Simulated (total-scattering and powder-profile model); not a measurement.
# Lines and peaks in the powder pattern of Na₃PS₄

Alpha-Na₃PS₄ in the tetragonal space group P4̄2₁c; a = 6.959 Å and c = 7.083 Å. The scan is simulated, not measured: kinematic lines for Cu Kα₁ and Kα₂ radiation, an instrument's peak width, crystallites of 60 nm, a background and counting noise; each point is the mean of three steps.

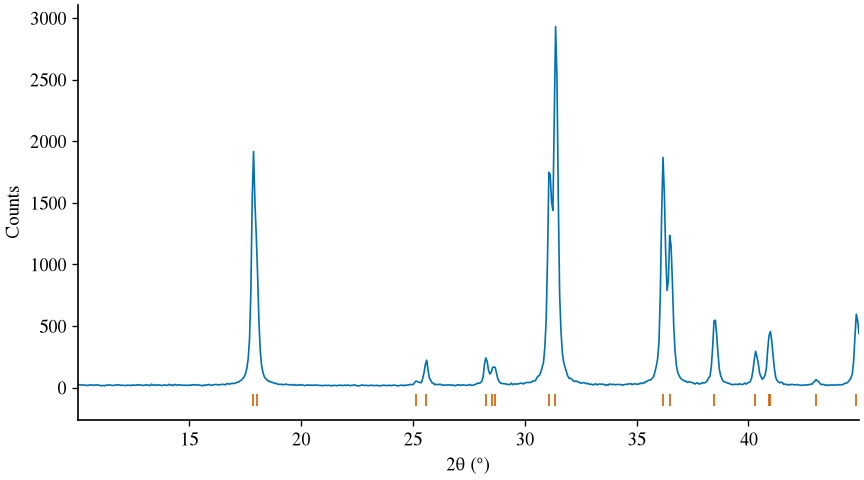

The ticks mark the lines that reach 0.4 % of the strongest. Of the 14 that reach 3 % of the strongest, 12 form maxima of their own and two merge with neighbours. The highest peak, at 31.39°, is (211) with d = 2.849 Å. Kα₂ sets a second peak of half the height beside each line, 0.11° higher for (310) at 41.0°, where a line is 0.17° wide, so that the two merge.
